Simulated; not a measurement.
# Structure of ZnSnAs₂

ZnSnAs₂ in the tetragonal space group I4̄2d, with a = 5.776 Å and c = 11.613 Å. The picture shows the structure after relaxing cell and atoms with PBEsol with D3(BJ) dispersion.

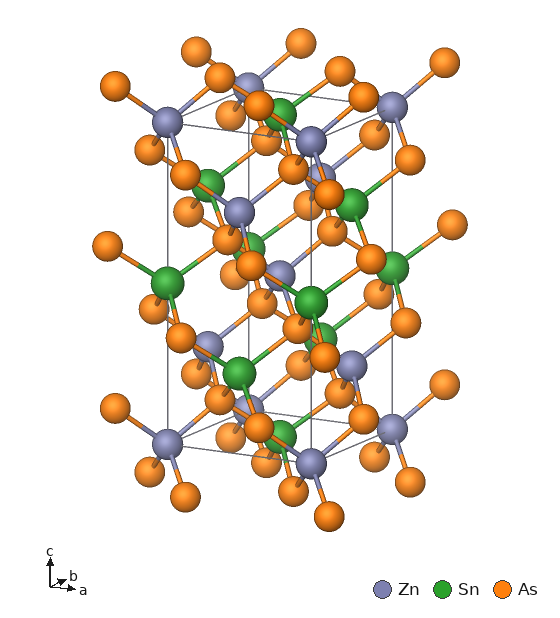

The frame is the conventional cell. Atoms beyond the cell are drawn where they complete the neighbours of those inside.

## Questions

1. How many As atoms surround each Zn, and how are they arranged?
2. By how many As atoms is Sn surrounded, and in which shape?
3. And seen from As: to which atoms is it bound?

## Answers

1. Four As, at the corners of a tetrahedron, 2.42 Å away.
2. Four As, at the corners of a tetrahedron, 2.60 Å away.
3. To two Sn and two Zn.

The run (cell relaxation, PBEsol+D3(BJ), ZnSnAs2, 8 atoms, k-mesh 8×8×8, cutoff 420 eV) took 48 s on 4 threads of Intel Xeon Platinum 8559C (Emerald Rapids), shared host.
